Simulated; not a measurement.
## Charge state 0 of V_F-Lu_Mg in MgF2 (P4_2/mnm)

Wanted: the geometry of V_F-Lu_Mg at charge 0 in MgF2 (P4_2/mnm), and the states that it brings. We take a cell of 72 host atoms with 1 site emptied and Lu put on another atom's site.

Method: plane-wave PAW DFT, PBEsol; relaxation and single points of a defect supercell.

## (1) Starting point

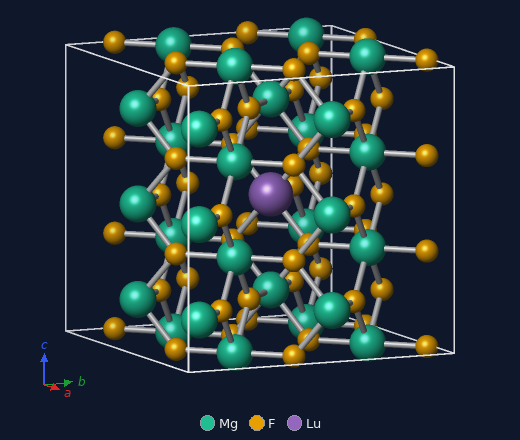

The starting structure, seen from a free direction (magnesium teal, fluorine orange, lutetium purple). Some periodic images of atoms are drawn too.

The cell holds 71 atoms: 23 Mg, 47 F and 1 Lu. Its edges and angles: a = 9.279 Å, b = 9.279 Å, c = 9.191 Å, α = 90.0°, β = 90.0°, γ = 90.0°. It derives from MgF2 (space group P4_2/mnm). Nearest the centre at fractional (0.326, 0.674, 0.500): Lu25 at 1.00 Å, F28 at 2.24 Å, F32 at 2.24 Å, F27 at 2.24 Å, F34 at 2.24 Å, Mg61 at 2.75 Å, Mg67 at 2.75 Å, F29 at 2.99 Å.

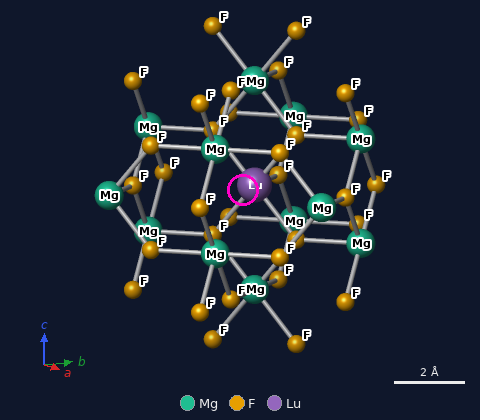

The atoms within 5 Å of the centre. A ring marks the centre wherever it is empty.

Known beforehand: the electronic dielectric constant, (2.03, 2.03, 2.06), and the static one, (5.73, 5.73, 4.84), from a response run on this crystal (DFPT, PBEsol) at that run's own cell.

The cell's shortest repeat is 9.2 Å.

## (2) Relaxation, PBEsol

Random displacements of about 0.05 Å break the site symmetry at the start, so that the relaxation can reach a distorted minimum if there is one. Forces are taken at one point at (¼, ¼, ¼).

q0.relax/input.yaml

```yaml
crystal:
  lattice:
    - [9.27873723, 0.0, 0.0]
    - [0.0, 9.27873723, 0.0]
    - [0.0, 0.0, 9.19092355]
  atoms:
    - { symbol: Mg, position: [0.25, 0.25, 0.16666667] }
    - { symbol: Mg, position: [0.0, 0.0, 0.0] }
    - { symbol: F, position: [0.34826869, 0.34826869, 0.0] }
    - { symbol: F, position: [0.40173131, 0.09826869, 0.16666667] }
    - { symbol: F, position: [0.15173131, 0.15173131, 0.0] }
    - { symbol: F, position: [0.09826869, 0.40173131, 0.16666667] }
    - { symbol: Mg, position: [0.25, 0.25, 0.5] }
    - { symbol: Mg, position: [0.0, 0.0, 0.33333333] }
    - { symbol: F, position: [0.34826869, 0.34826869, 0.33333333] }
    - { symbol: F, position: [0.40173131, 0.09826869, 0.5] }
    - { symbol: F, position: [0.15173131, 0.15173131, 0.33333333] }
    - { symbol: F, position: [0.09826869, 0.40173131, 0.5] }
    - { symbol: Mg, position: [0.25, 0.25, 0.83333333] }
    - { symbol: Mg, position: [0.0, 0.0, 0.66666667] }
    - { symbol: F, position: [0.34826869, 0.34826869, 0.66666667] }
    - { symbol: F, position: [0.40173131, 0.09826869, 0.83333333] }
    - { symbol: F, position: [0.15173131, 0.15173131, 0.66666667] }
    - { symbol: F, position: [0.09826869, 0.40173131, 0.83333333] }
    - { symbol: Mg, position: [0.25, 0.75, 0.16666667] }
    - { symbol: Mg, position: [0.0, 0.5, 0.0] }
    - { symbol: F, position: [0.34826869, 0.84826869, 0.0] }
    - { symbol: F, position: [0.40173131, 0.59826869, 0.16666667] }
    - { symbol: F, position: [0.15173131, 0.65173131, 0.0] }
    - { symbol: F, position: [0.09826869, 0.90173131, 0.16666667] }
    - { symbol: Lu, position: [0.25, 0.75, 0.5] }
    - { symbol: Mg, position: [0.0, 0.5, 0.33333333] }
    - { symbol: F, position: [0.34826869, 0.84826869, 0.33333333] }
    - { symbol: F, position: [0.15173131, 0.65173131, 0.33333333] }
    - { symbol: F, position: [0.09826869, 0.90173131, 0.5] }
    - { symbol: Mg, position: [0.25, 0.75, 0.83333333] }
    - { symbol: Mg, position: [0.0, 0.5, 0.66666667] }
    - { symbol: F, position: [0.34826869, 0.84826869, 0.66666667] }
    - { symbol: F, position: [0.40173131, 0.59826869, 0.83333333] }
    - { symbol: F, position: [0.15173131, 0.65173131, 0.66666667] }
    - { symbol: F, position: [0.09826869, 0.90173131, 0.83333333] }
    - { symbol: Mg, position: [0.75, 0.25, 0.16666667] }
    - { symbol: Mg, position: [0.5, 0.0, 0.0] }
    - { symbol: F, position: [0.84826869, 0.34826869, 0.0] }
    - { symbol: F, position: [0.90173131, 0.09826869, 0.16666667] }
    - { symbol: F, position: [0.65173131, 0.15173131, 0.0] }
    - { symbol: F, position: [0.59826869, 0.40173131, 0.16666667] }
    - { symbol: Mg, position: [0.75, 0.25, 0.5] }
    - { symbol: Mg, position: [0.5, 0.0, 0.33333333] }
    - { symbol: F, position: [0.84826869, 0.34826869, 0.33333333] }
    - { symbol: F, position: [0.90173131, 0.09826869, 0.5] }
    - { symbol: F, position: [0.65173131, 0.15173131, 0.33333333] }
    - { symbol: F, position: [0.59826869, 0.40173131, 0.5] }
    - { symbol: Mg, position: [0.75, 0.25, 0.83333333] }
    - { symbol: Mg, position: [0.5, 0.0, 0.66666667] }
    - { symbol: F, position: [0.84826869, 0.34826869, 0.66666667] }
    - { symbol: F, position: [0.90173131, 0.09826869, 0.83333333] }
    - { symbol: F, position: [0.65173131, 0.15173131, 0.66666667] }
    - { symbol: F, position: [0.59826869, 0.40173131, 0.83333333] }
    - { symbol: Mg, position: [0.75, 0.75, 0.16666667] }
    - { symbol: Mg, position: [0.5, 0.5, 0.0] }
    - { symbol: F, position: [0.84826869, 0.84826869, 0.0] }
    - { symbol: F, position: [0.90173131, 0.59826869, 0.16666667] }
    - { symbol: F, position: [0.65173131, 0.65173131, 0.0] }
    - { symbol: F, position: [0.59826869, 0.90173131, 0.16666667] }
    - { symbol: Mg, position: [0.75, 0.75, 0.5] }
    - { symbol: Mg, position: [0.5, 0.5, 0.33333333] }
    - { symbol: F, position: [0.84826869, 0.84826869, 0.33333333] }
    - { symbol: F, position: [0.90173131, 0.59826869, 0.5] }
    - { symbol: F, position: [0.65173131, 0.65173131, 0.33333333] }
    - { symbol: F, position: [0.59826869, 0.90173131, 0.5] }
    - { symbol: Mg, position: [0.75, 0.75, 0.83333333] }
    - { symbol: Mg, position: [0.5, 0.5, 0.66666667] }
    - { symbol: F, position: [0.84826869, 0.84826869, 0.66666667] }
    - { symbol: F, position: [0.90173131, 0.59826869, 0.83333333] }
    - { symbol: F, position: [0.65173131, 0.65173131, 0.66666667] }
    - { symbol: F, position: [0.59826869, 0.90173131, 0.83333333] }
  host:
    repeats: [2, 2, 3]
    atoms:
      - { symbol: Mg, position: [0.5, 0.5, 0.5] }
      - { symbol: Mg, position: [0.0, 0.0, 0.0] }
      - { symbol: F, position: [0.69653738, 0.69653738, 0.0] }
      - { symbol: F, position: [0.80346262, 0.19653738, 0.5] }
      - { symbol: F, position: [0.30346262, 0.30346262, 0.0] }
      - { symbol: F, position: [0.19653738, 0.80346262, 0.5] }
basis:
  ecutwfc: 420
  xc_grid: 2
hamiltonian:
  xc: pbesol
  pseudopotentials: { kind: paw, paw: { folder: soft_1 }, xc_functional: pbe }
kpoints:
  mp_grid: { grid: [1, 1, 1], shift: [0.25, 0.25, 0.25] }
scf:
  occupations: { method: fixed }
  max_iter: 80
output:
  forces: true
  charged_corrections:
    epsilon: [2.03, 2.03, 2.06]
    static_epsilon: [5.73, 5.73, 4.84]
    defect_position: [0.325866, 0.674134, 0.5]
relax:
  f_tol: 0.02
  max_steps: 80
  random_displacement: { amplitude: 0.05, seed: 588 }
checkpoint:
  write: "../q0.relax.run"
  compress: false
  write_wavefunctions: true
  write_every: 100000
```

Command:

```console
> dft run input.yaml --threads 4 --pin off --max-ram 15073MiB --backend cpu --events-out ev --progress --plain --runs-dir out
```

Numbers of over 12 decimals in the logs are rounded to 6 here.

Output:

```text
[... repeated set-up lines and file paths are left out, and long positions are rounded to six places ...]
Engine: dft, aarch64-unknown-linux-gnu
Pseudopotentials: kind: paw
Pseudopotential: Mg, paw, valence charge 10, recommended cutoff 420 eV (normal), soft_1/Mg.paw
Pseudopotential: F, paw, valence charge 7, recommended cutoff 420 eV (normal), soft_1/F.paw
Pseudopotential: Lu, paw, valence charge 25, recommended cutoff 420 eV (normal), soft_1/Lu.paw
Functional definition: PBEsol
  exchange = pbesol_x
  correlation = pbesol_c
Crystal: 71 atoms, lattice volume = 791.292 Å³
Basis set: ecut = 420 eV, 15483 PW (Γ), exchange–correlation on 128×128×128 points (8 copies of the dense FFT grid, shifted against one another)
Bands: 363, of which v1, the nominal top of the filled ones, is band 292 counted from 1 (291 counted from 0)
Symmetry: 1 space group operations
k-points: 1
Non-local potential: Mg, projectors of the file, l = 0: 3, l = 1: 2, l = 2: 1
Non-local potential: F, projectors of the file, l = 0: 2, l = 1: 2, l = 2: 1
Non-local potential: Lu, projectors of the file, l = 0: 3, l = 1: 2, l = 2: 2, l = 3: 3
PAW form: soft (Blöchl's): semilocal exchange-correlation on the pseudo side does not see the compensation charge
PAW frozen core: Mg, regenerated for the run's functional, and the local potential with it (the file was generated under x = pbe(κ = 0.804, μ = 0.219515), c = pbe(β = 0.066725))
PAW frozen core: F, regenerated for the run's functional, and the local potential with it (the file was generated under x = pbe(κ = 0.804, μ = 0.219515), c = pbe(β = 0.066725))
PAW frozen core: Lu, regenerated for the run's functional, and the local potential with it (the file was generated under x = pbe(κ = 0.804, μ = 0.219515), c = pbe(β = 0.066725))
PAW one-centre angular grid: Mg, 110 points (default); XC on 64 Gauss nodes
PAW one-centre angular grid: F, 110 points (default); XC on 64 Gauss nodes
PAW one-centre angular grid: Lu, 590 points (default); XC on 64 Gauss nodes
Initial density: superposition of atomic densities (chi_scale 0.1, normalization cell, long waves kept (reshape's long-wave potential 0.84 eV rms))
Initial wavefunctions: pseudopotential atomic-orbital guess
Functional: x = pbesol(κ = 0.804, μ = 0.123457), c = pbesol(β = 0.046)
SCF iter   1: F=—  HF=-96395.020670 eV  |F-HF|=—  |Δ(HF+E_count)|=         —  Δρ=1.91e-1  dr2=6.01e2  ethr=3.10e-3  ⟨swp⟩=3.0  Hψ=1136  notcnv=0  defer=68
preconditioner: auto → Resta (q_TF=auto, 2.594 Å⁻¹)  ε∞=3.1  [insulator: Δε(μ)=0.026 eV  Ē_g=17.903 eV  n_scr=250 (ndim 8)  ℏωp=26.1 eV  f_vac=0.005  ε∞_Penn≈3.1]
SCF iter   2: F=—  HF=-96414.401594 eV  |F-HF|=—  |Δ(HF+E_count)|=    1.94e1  Δρ=5.59e-1  dr2=2.99e3  ethr=3.10e-3  ⟨swp⟩=5.0  Hψ=828  notcnv=0  defer=68  recentre
SCF iter   3: F=—  HF=-96362.339134 eV  |F-HF|=—  |Δ(HF+E_count)|=    5.21e1  Δρ=1.20e-1  dr2=1.32e2  ethr=3.10e-3  ⟨swp⟩=4.0  Hψ=876  notcnv=0  defer=67
SCF iter   4: F=—  HF=-96343.347595 eV  |F-HF|=—  |Δ(HF+E_count)|=    1.90e1  Δρ=7.93e-2  dr2=4.85e1  ethr=3.10e-3  ⟨swp⟩=3.0  Hψ=670  notcnv=0  defer=68
SCF iter   5: F=—  HF=-96330.042716 eV  |F-HF|=—  |Δ(HF+E_count)|=    1.33e1  Δρ=4.54e-2  dr2=1.66e1  ethr=3.10e-3  ⟨swp⟩=3.0  Hψ=815  notcnv=0  defer=67
SCF iter   6: F=—  HF=-96325.426769 eV  |F-HF|=—  |Δ(HF+E_count)|=    4.62e0  Δρ=2.22e-2  dr2=3.88e0  ethr=2.83e-3  ⟨swp⟩=3.0  Hψ=666  notcnv=0  defer=67
SCF iter   7: F=—  HF=-96324.538321 eV  |F-HF|=—  |Δ(HF+E_count)|=   8.88e-1  Δρ=1.31e-2  dr2=1.34e0  ethr=6.64e-4  ⟨swp⟩=2.0  Hψ=666  notcnv=0  defer=68
SCF iter   8: F=—  HF=-96324.249352 eV  |F-HF|=—  |Δ(HF+E_count)|=   2.89e-1  Δρ=8.60e-3  dr2=5.70e-1  ethr=2.30e-4  ⟨swp⟩=3.0  Hψ=574  notcnv=0  defer=69
SCF iter   9: F=—  HF=-96324.121725 eV  |F-HF|=—  |Δ(HF+E_count)|=   1.28e-1  Δρ=5.37e-3  dr2=2.10e-1  ethr=9.76e-5  ⟨swp⟩=2.0  Hψ=661  notcnv=0  defer=69
SCF iter  10: F=—  HF=-96324.044569 eV  |F-HF|=—  |Δ(HF+E_count)|=   7.72e-2  Δρ=9.38e-4  dr2=7.46e-3  ethr=3.60e-5  ⟨swp⟩=4.0  Hψ=582  notcnv=0  defer=69
SCF iter  11: F=—  HF=-96324.045073 eV  |F-HF|=—  |Δ(HF+E_count)|=   5.04e-4  Δρ=5.41e-4  dr2=2.13e-3  ethr=1.28e-6  ⟨swp⟩=3.0  Hψ=668  notcnv=0  defer=69
SCF iter  12: F=—  HF=-96324.044215 eV  |F-HF|=—  |Δ(HF+E_count)|=   8.58e-4  Δρ=1.69e-4  dr2=1.61e-4  ethr=3.66e-7  ⟨swp⟩=3.0  Hψ=571  notcnv=0  defer=69
SCF iter  13: F=—  HF=-96324.044232 eV  |F-HF|=—  |Δ(HF+E_count)|=   1.72e-5  Δρ=1.15e-4  dr2=6.42e-5  ethr=2.76e-8  ⟨swp⟩=3.0  Hψ=766  notcnv=0  defer=69
SCF iter  14: F=-96324.044232 eV  HF=-96324.044233 eV  |F-HF|=5.34e-7  |Δ(HF+E_count)|=   4.16e-7  Δρ=2.08e-5  dr2=2.85e-6  ethr=1.71e-9  ⟨swp⟩=3.0  Hψ=1425  notcnv=0
SCF 1 converged in 14 iterations: F = -96324.044232 eV  dr2 = 2.85e-6
  greatest PAW one-centre occupation: 1.000 electrons in one spin orbital (limit 2), on the Mg atom at site 6 (counted from 0), in its partial waves of l = 0
relax step   1: F+E_penalty+E_count = -96324.04423209 eV  Δ(F+E_penalty+E_count) = +0.000e0 eV  max|allowed force component| = 2.830e0 eV/Å  Δτ_max = 0.0000 Å  (14 SCF iters, dr2 threshold 1.00e-5 eV, accepted)
[... the SCF cycles and remarks between the steps are left out from here to the last step ...]
relax step   2: F+E_penalty+E_count = -96325.53747376 eV  Δ(F+E_penalty+E_count) = -1.493e0 eV  max|allowed force component| = 1.077e0 eV/Å  Δτ_max = 0.1263 Å  (7 SCF iters, dr2 threshold 1.00e-4 eV, accepted)
relax step   3: F+E_penalty+E_count = -96326.08083400 eV  Δ(F+E_penalty+E_count) = -5.434e-1 eV  max|allowed force component| = 3.457e-1 eV/Å  Δτ_max = 0.1057 Å  (7 SCF iters, dr2 threshold 7.24e-5 eV, accepted)
relax step   4: F+E_penalty+E_count = -96326.13412748 eV  Δ(F+E_penalty+E_count) = -5.329e-2 eV  max|allowed force component| = 2.249e-1 eV/Å  Δτ_max = 0.0640 Å  (7 SCF iters, dr2 threshold 1.23e-5 eV, accepted)
relax step   5: F+E_penalty+E_count = -96326.15245752 eV  Δ(F+E_penalty+E_count) = -1.833e-2 eV  max|allowed force component| = 2.001e-2 eV/Å  Δτ_max = 0.0159 Å  (6 SCF iters, dr2 threshold 5.21e-6 eV, accepted)
SCF iter   1: F=—  HF=-96326.152670 eV  |F-HF|=—  |Δ(HF+E_count)|=         —  Δρ=1.07e-3  dr2=6.48e-3  ethr=3.32e-6  ⟨swp⟩=5.0  Hψ=776  notcnv=0  defer=69
SCF iter   2: F=—  HF=-96326.150709 eV  |F-HF|=—  |Δ(HF+E_count)|=   1.96e-3  Δρ=2.82e-4  dr2=3.50e-4  ethr=1.11e-6  ⟨swp⟩=2.0  Hψ=661  notcnv=0  defer=69
SCF iter   3: F=—  HF=-96326.150712 eV  |F-HF|=—  |Δ(HF+E_count)|=   2.92e-6  Δρ=1.59e-4  dr2=6.55e-5  ethr=5.99e-8  ⟨swp⟩=2.0  Hψ=570  notcnv=0  defer=69
SCF iter   4: F=—  HF=-96326.152695 eV  |F-HF|=—  |Δ(HF+E_count)|=   1.98e-3  Δρ=8.12e-5  dr2=2.53e-5  ethr=1.12e-8  ⟨swp⟩=2.0  Hψ=570  notcnv=0  defer=69
SCF iter   5: F=—  HF=-96326.152691 eV  |F-HF|=—  |Δ(HF+E_count)|=   3.56e-6  Δρ=1.26e-5  dr2=6.57e-7  ethr=4.34e-9  ⟨swp⟩=3.0  Hψ=571  notcnv=0  defer=69
SCF iter   6: F=—  HF=-96326.152691 eV  |F-HF|=—  |Δ(HF+E_count)|=   7.86e-8  Δρ=4.39e-6  dr2=1.21e-7  ethr=1.71e-11  ⟨swp⟩=5.0  Hψ=1418  notcnv=0
SCF iter   7: F=-96326.152691 eV  HF=-96326.152691 eV  |F-HF|=9.23e-9  |Δ(HF+E_count)|=   5.59e-8  Δρ=1.82e-6  dr2=2.23e-8  ethr=1.71e-11  ⟨swp⟩=5.0  Hψ=1128  notcnv=0
SCF 6 converged in 7 iterations: F = -96326.152691 eV  dr2 = 2.23e-8
relax step   6: F+E_penalty+E_count = -96326.15269093 eV  Δ(F+E_penalty+E_count) = -2.334e-4 eV  max|allowed force component| = 3.869e-3 eV/Å  Δτ_max = 0.0064 Å  (7 SCF iters, accepted)
NSCF: frozen V_eff on 1 k-points
the band table was solved once a step of the walk had ended and its energy, with any forces and stress, was formed, with the checks that follow a solve (1504 applications of the Hamiltonian). They found nothing against the state; [...]
SCF converged after 7 iterations
Free energy (F): -96326.152691 eV
Harris-Foulkes:  -96326.152691 eV  (|F-HF|=9.23e-9)
Internal energy: -96326.152691 eV  (E = F + TS)
E sigma→0 (E₀):  -96326.152691 eV
Fermi energy:    7.770327 eV
--- Per-component energies (eV) ---
  E_band       = -9537.337999
  E_kinetic    = 11399.181449
  E_local      = -71687.428159  (includes V_loc(G=0)·N_el)
  E_nonlocal   = 9293.744977
  E_hartree    = 25630.613181
  E_xc         = -4411.764684
  E_vxc        = -5684.167675  (∫ρ·V_xc dr)
  E_paw        = -23286.837227  (= ΣΔE_a)
  E_vpaw       = -4119.924659  (= ΣTr[D̂ρ^β])
  E_aug_tail   = 0.029545  (compensation charges beyond the density's cutoff)
  E_ewald      = -43268.232296
  E_core_change = 4.540523  (= ΣΔE_core)
  E_smearing   = -0.000000  (= −TS)
  E_closure    = -0.000000  (closes the sum)
  Σ components = -96326.152691   (vs F -96326.152691, Δ=0.00e0)
--- Forces (eV/Å), atoms counted from 1 ---
  atom   1  Mg    -0.00079921     0.00058080     0.00094006
  atom   2  Mg     0.00035578    -0.00001995     0.00029121
  [... 16 atoms left out ...]
  atom  19  Mg    -0.00055771    -0.00063211     0.00349273
  [... 5 atoms left out ...]
  atom  25  Lu    -0.00280110     0.00167939    -0.00377786
  [... 1 atom left out ...]
  atom  27  F      0.00008931     0.00120241    -0.00185098
  atom  28  F     -0.00171113     0.00246257     0.00025420
  atom  29  F     -0.00241957     0.00317715     0.00004113
  [... 2 atoms left out ...]
  atom  32  F     -0.00070392     0.00203936     0.00230257
  atom  33  F      0.00144701    -0.00136375     0.00110354
  atom  34  F     -0.00144897     0.00212241     0.00197754
  [... 26 atoms left out ...]
  atom  61  Mg    -0.00005543     0.00019082     0.00101070
  [... 5 atoms left out ...]
  atom  67  Mg    -0.00047824     0.00147685    -0.00145788
  [... 4 atoms left out ...]
  max |Σ_I F_I| component: 5.14e-4 eV/Å
--- Band table (eV) ---
  k-point 0: bands = ["-68.1276", "-68.1254", "-68.0601", "-68.0591", [... 355 left out ...] "17.9332", "17.9713", "17.9977", "18.0179"]
--- Relaxed structure (6 steps of the walk, 6 accepted, 0 SCFs on fresh bases) ---
  F+E_penalty+E_count = -96326.15269093 eV   max|allowed force component| = 3.869e-3 eV/Å
  atoms:
    - { symbol: Mg, position: [0.249447, 0.249017, 0.165767] }
    - { symbol: Mg, position: [-0.002368, 0.001740, -0.000324] }
    [... 16 atoms left out ...]
    - { symbol: Mg, position: [0.248432, 0.751015, 0.158035] }
    [... 5 atoms left out ...]
    - { symbol: Lu, position: [0.270977, 0.728320, 0.499713] }
    [... 1 atom left out ...]
    - { symbol: F, position: [0.348542, 0.853593, 0.321375] }
    - { symbol: F, position: [0.145907, 0.650705, 0.321293] }
    - { symbol: F, position: [0.096301, 0.903045, 0.499685] }
    [... 2 atoms left out ...]
    - { symbol: F, position: [0.348622, 0.853512, 0.678003] }
    - { symbol: F, position: [0.399042, 0.600332, 0.836888] }
    - { symbol: F, position: [0.145835, 0.650734, 0.678093] }
    [... 26 atoms left out ...]
    - { symbol: Mg, position: [0.496555, 0.502831, 0.339645] }
    [... 5 atoms left out ...]
    - { symbol: Mg, position: [0.496595, 0.502810, 0.659745] }
    [... 4 atoms left out ...]
```

It took 98 s on 4 threads of Arm Neoverse V2, shared host; peak memory 1.8 GiB.

Step by step:

| step | energy less that of the first step (eV) | largest force component (eV/Å) |
| --- | --- | --- |
| 1 | 0.0000 | 2.8296 |
| 2 | -1.4932 | 1.0766 |
| 3 | -2.0366 | 0.3457 |
| 4 | -2.0899 | 0.2249 |
| 5 | -2.1082 | 0.0200 |
| 6 | -2.1085 | 0.0039 |

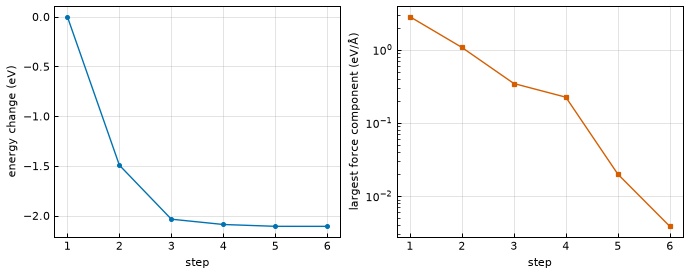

Energy and largest force along the relaxation.

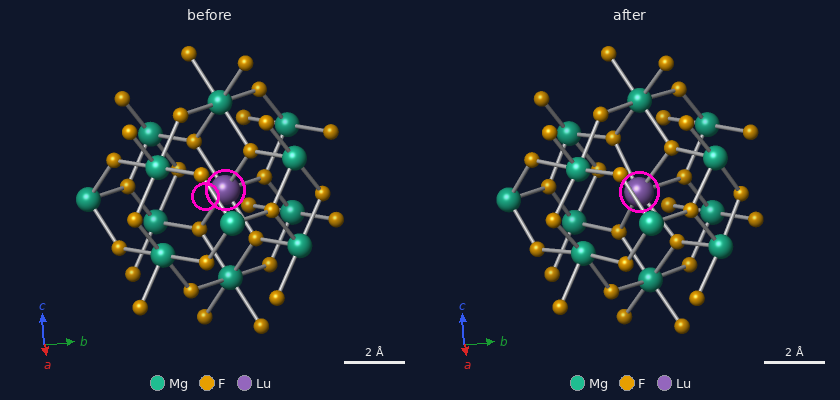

Before and after: the atoms that start within 5 Å of the centre. Lu25, which moves most, is ringed if it is among them. A ring with no atom in it marks the empty centre.

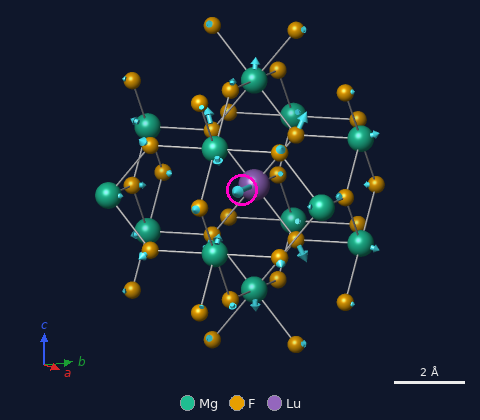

Displacements in the relaxation from the typed sites near the centre, exaggerated, the mean shift taken out; the longest in the cell stands for 0.28 Å. A ring marks the centre wherever it is empty.

The atoms that moved most (Å, from the sites as typed, ahead of the random displacement, the mean shift of all atoms taken out):

| atom | dx | dy | dz | length |
| --- | --- | --- | --- | --- |
| Lu25 | 0.199 | -0.199 | 0.000 | 0.281 |
| F34 | -0.051 | -0.008 | 0.108 | 0.119 |
| F28 | -0.050 | -0.008 | -0.108 | 0.119 |
| F27 | 0.006 | 0.051 | -0.107 | 0.119 |
| F32 | 0.007 | 0.050 | 0.107 | 0.119 |
| Mg19 | -0.011 | 0.011 | -0.076 | 0.078 |
| Mg30 | -0.011 | 0.011 | 0.076 | 0.078 |
| Mg61 | -0.028 | 0.028 | 0.061 | 0.073 |

The largest force component ends at 0.0039 eV/Å, within the tolerance of 0.02 eV/Å. The energy fell by 2.11 eV, counted from the randomly displaced start.

Neighbours of the ideal centre at the end:

| atom | distance (Å) |
| --- | --- |
| Lu25 | 0.716 |
| F32 | 2.343 |
| F27 | 2.348 |
| F34 | 2.349 |
| F28 | 2.352 |
| Mg67 | 2.682 |
| Mg61 | 2.685 |
| F29 | 3.008 |

[end of part 1 of 2]

[Logs are printed without paths, hosts, clocks, repeated set-up lines and the standing remarks that a program may print on its own settings, such as how far it seeks lower states.]

[Hosts, paths, dates, database ids (printed as entryN), source tags and the programs' standing remarks are cut or masked in the printed files.]

[A defect's name tells the site on which it was built; relaxed atoms can leave that site.]

[For some hosts the program warned that the k-mesh of the response run may be too coarse for force constants and the static dielectric constant; such warnings are not shown here.]
